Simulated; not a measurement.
# 1H-MoS₂ trilayer: X-ray emission and the states behind it

1H-MoS₂ trilayer, a = 3.153 Å in the plane. A PBE calculation by the program (a plane-wave cutoff of 420 eV and 12 × 12 × 1 k-points). Each emission line was made from the density of states around the emitting atom, broadened by 0.8 eV (Gaussian, full width), by the core hole's lifetime and by 0.03 eV more for each eV of depth, for the lifetime of the hole that is left in the band, without transition matrix elements; energies count from the valence-band top, not from the core level.

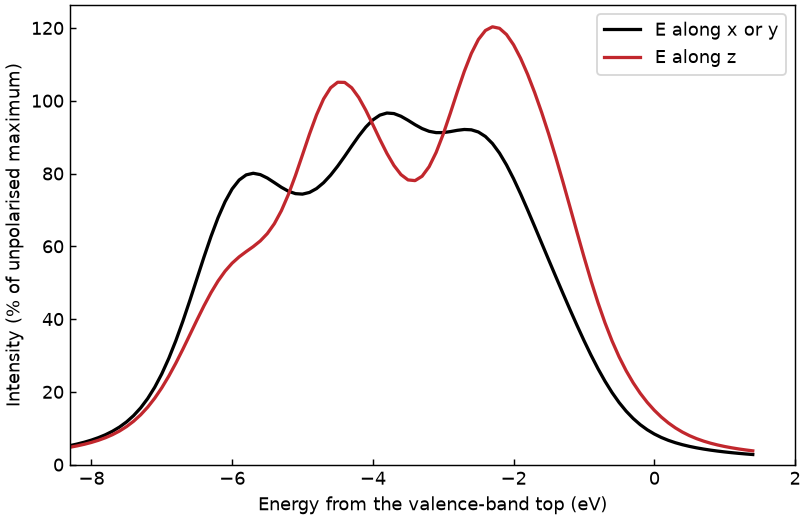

Peaks of over 60 % of a curve's maximum lie at −5.7, −3.8 and −2.7 eV with E along x or y; −4.5 and −2.3 eV with E along z. The S K-beta line shows p states of S, and light polarised along an axis picks the p orbitals that point along it. The difference between the curves is the anisotropy of these orbitals in the crystal.

Cost of the run (SCF, states at listed k-points, fields at the nuclei and DOS, PBE, MoS2, 9 atoms, k-mesh 12×12×1, cutoff 420 eV): 21 s of wall time on 4 threads of Arm Neoverse V2, shared host.
